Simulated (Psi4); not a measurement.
**M06-L/aug-cc-pVTZ run of HNC (hydrogen isocyanide)**

What is the vertical electron affinity of HNC (hydrogen isocyanide) at M06-L/aug-cc-pVTZ? 

The results are computed with Psi4 1.11.

3 further runs of the same task are left out: 1 that didn't finish, 2 set aside as unsound or not needed. Runs told in other sessions of the task aren't counted.

**What was measured.**

From NIST CCCBDB, for the gas: dipole moment 3.05 D.

The results are compared with them further down.

## 1. The system as given

The species is HNC (3 atoms), meant as a singlet with charge 0. SMILES: `[C-]#[NH+]`. Geometry: relaxed at PBE0-D4/def2-TZVP.

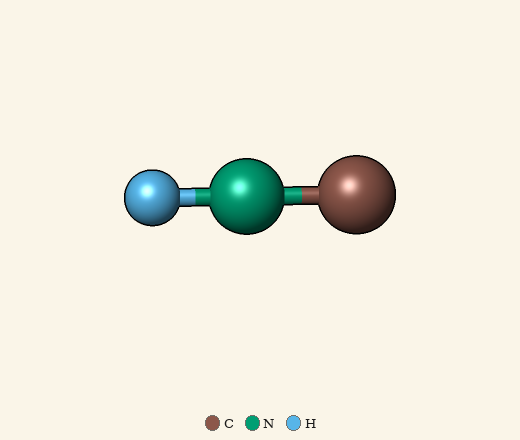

The structure, seen from a chosen angle (carbon brown, nitrogen teal, hydrogen blue).

## 2. The energy at M06-L/aug-cc-pVTZ

File run.py:

```python
import numpy as np
from ase.calculators.psi4 import Psi4
from ase import Atoms

a = Atoms(['C', 'N', 'H'], positions=[
    [-0.623470, 0.883520, -0.241540],
    [0.031410, -0.044070, 0.012200],
    [0.592060, -0.839450, 0.229340],
])
calc = Psi4(atoms=a, method='m06-l', basis='aug-cc-pVTZ', memory='2200MB', num_threads=1, charge=0, multiplicity=1, label='psi4-calc')
calc.psi4.set_options({'puream': True, 'e_convergence': 1e-09, 'd_convergence': 1e-08, 'scf_type': 'pk', 'dft_radial_points': 99, 'dft_spherical_points': 590})
a.calc = calc

print(f'energy: {a.get_potential_energy():.6f} eV')
```

Run with:

```bash
python run.py
```

psi4-calc.dat, shortened:

```text
[...]
  Running in c1 symmetry.
[...]
  Nuclear repulsion =   24.287414571477516
[...]
  Multiplicity = 1
[...]
  Nalpha       = 7
  Nbeta        = 7
[...]
    Number of basis functions: 115
[...]
   @RKS iter   1:   -93.24233471637307   -3.68455e-01   5.64274e-03 DIIS/ADIIS
[...]
   @RKS iter  12:   -93.42041287374170   -9.66338e-13   1.24123e-09 DIIS
[...]
    Orbital Energies [Eh]
    ---------------------
    Doubly Occupied:
       1A    -14.217688     2A    -10.097429     3A     -0.916225
       4A     -0.628736     5A     -0.354713     6A     -0.354713
       7A     -0.288083
[...]
  @RKS Final Energy:   -93.42041287374170
   => Energetics <=
    Nuclear Repulsion Energy =             24.2874145714775160
    One-Electron Energy =                -173.4681116970264441
    Two-Electron Energy =                  68.3657716267419318
    DFT Exchange-Correlation Energy =     -12.6054873749346932
    Empirical Dispersion Energy =           0.0000000000000000
    VV10 Nonlocal Energy =                  0.0000000000000000
    Total Energy =                        -93.4204128737416966
[...]
 Multipole Moments:
 ------------------------------------------------------------------------------------
     Multipole            Electronic (a.u.)      Nuclear  (a.u.)        Total (a.u.)
 ------------------------------------------------------------------------------------
 L = 1.  Multiply by 2.5417464519 to convert [e a0] to [Debye]
 Dipole X            :         -0.0984663            0.7779449            0.6794786
 Dipole Y            :          0.1396440           -1.1030397           -0.9633958
 Dipole Z            :         -0.0381394            0.3013419            0.2632024
 Magnitude           :                                                    1.2079313
[...]
```

Standard output:

```text
energy: -2542.098917 eV
```

Run time: 17 s. Hardware: 1 thread of Intel Xeon 6975P-C (Granite Rapids), shared host; peak memory 0.82 GiB.

## 3. The doublet anion

File input.json:

```json
{
  "schema_name": "qcschema_input",
  "schema_version": 1,
  "molecule": {
    "schema_name": "qcschema_molecule",
    "schema_version": 2,
    "symbols": ["C", "N", "H"],
    "geometry": [-1.17818755, 1.66961083, -0.45644445, 0.0593563, -0.08328023, 0.02305466, 1.11883125, -1.5863306, 0.43338979],
    "molecular_charge": -1,
    "molecular_multiplicity": 2,
    "fix_symmetry": "c1",
    "fix_com": true,
    "fix_orientation": true
  },
  "driver": "energy",
  "model": {
    "method": "m06-l",
    "basis": "aug-cc-pVTZ"
  },
  "keywords": {
    "reference": "uks",
    "puream": true,
    "e_convergence": 1e-09,
    "d_convergence": 1e-08,
    "scf_type": "pk",
    "dft_radial_points": 99,
    "dft_spherical_points": 590,
    "maxiter": 100
  }
}
```

Run with:

```bash
psi4 --qcschema input.json -n 1 --memory 2200MB
```

stdout, shortened:

```text
[...]
  Running in c1 symmetry.
[...]
  Nuclear repulsion =   24.287414512054749
[...]
  Multiplicity = 2
[...]
  Nalpha       = 8
  Nbeta        = 7
[...]
    Number of basis functions: 115
[...]
   @UKS iter   1:   -92.87319946362273    6.79890e-04   7.97997e-03 DIIS/ADIIS
[...]
   @UKS iter  35:   -93.40019132285738   -8.79652e-12   3.08062e-09 DIIS
[...]
   @S^2 Observed:                7.505195170E-01
[...]
    Orbital Energies [Eh]
    ---------------------
    Alpha Occupied:
       1A    -14.085446     2A     -9.967234     3A     -0.784272
       4A     -0.490139     5A     -0.224349     6A     -0.224349
       7A     -0.168665     8A      0.067002
    Alpha Virtual:
       9A      0.110414    10A      0.110414    11A      0.140133
      12A      0.162825    13A      0.174481    14A      0.174481
      15A      0.208728    16A      0.228344    17A      0.228344
      18A      0.318459    19A      0.356111    20A      0.373838
      21A      0.373849    22A      0.394819    23A      0.394819
      24A      0.405510    25A      0.464452    26A      0.472641
[...]
  @UKS Final Energy:   -93.40019132285738
   => Energetics <=
    Nuclear Repulsion Energy =             24.2874145120547489
    One-Electron Energy =                -175.2735218584766415
    Two-Electron Energy =                  70.2719852518819721
    DFT Exchange-Correlation Energy =     -12.6860692283174483
    Empirical Dispersion Energy =           0.0000000000000000
    VV10 Nonlocal Energy =                  0.0000000000000000
    Total Energy =                        -93.4001913228573812
  UHF NO Occupations:
  HONO-2 :    6  A 1.9999616
  HONO-1 :    7  A 1.9998221
[...]
 Multipole Moments:
 ------------------------------------------------------------------------------------
     Multipole            Electronic (a.u.)      Nuclear  (a.u.)        Total (a.u.)
 ------------------------------------------------------------------------------------
 L = 1.  Multiply by 2.5417464519 to convert [e a0] to [Debye]
 Dipole X            :          3.6152607           -5.5348000           -1.9195393
 Dipole Y            :         -5.1243801            7.8483728            2.7239927
 Dipole Z            :          1.4005121           -2.1438943           -0.7433822
 Magnitude           :                                                    3.4142912
[...]
```

The result, in JSON:

```text
{
 "driver": "energy",
 "model": {
  "method": "m06-l",
  "basis": "aug-cc-pVTZ"
 },
 "success": true,
 "return_result": -93.40019132285738,
 "properties": {
  "calcinfo_nbasis": 115,
  "calcinfo_nmo": 115,
  "calcinfo_nalpha": 8,
  "calcinfo_nbeta": 7,
  "calcinfo_natom": 3,
  "nuclear_repulsion_energy": 24.28741451205475,
  "return_energy": -93.40019132285738,
  "scf_one_electron_energy": -175.27352185847664,
  "scf_two_electron_energy": 70.27198525188197,
  "scf_xc_energy": -12.686069228317448,
  "scf_dipole_moment": [-1.9195392558821571, 2.7239926948487003, -0.7433821799503009],
  "scf_total_energy": -93.40019132285738,
  "scf_iterations": 35
 }
}
```

Run time: 62 s. Hardware: 1 thread of Intel Xeon 6975P-C (Granite Rapids), shared host; peak memory 0.79 GiB.

## 4. Outcome

At M06-L/aug-cc-pVTZ:

| quantity | value |
| --- | --- |
| singlet HNC: total energy | -93.42041 Eh |
| singlet HNC: dipole moment | 3.07 D |
| singlet HNC: HOMO energy | -7.84 eV |
| singlet HNC: LUMO energy | -0.51 eV |
| singlet HNC: HOMO–LUMO gap | 7.33 eV |
| doublet anion: total energy | -93.40019 Eh |
| doublet anion: HOMO energy (highest over α and β) | 1.82 eV |
| doublet anion: LUMO energy (lowest over α and β) | 3.00 eV |
| doublet anion: ⟨S²⟩ | 0.751 |
| vertical electron affinity (to the doublet anion) | -0.550 eV |

In words: The anion lies 0.55 eV (53.1 kJ/mol) above the neutral: the electron isn't bound at this level, and such a value depends on the basis. At M06-L/aug-cc-pVTZ: The measured dipole moment is 3.05 D (NIST CCCBDB); the computed value is 0.02 D (0.7 %) too high. The HOMO (doublet anion) lies at positive energy, 1.82 eV, from the functional's self-interaction, a short basis or an electron that isn't bound; only total energies against the neutral tell.
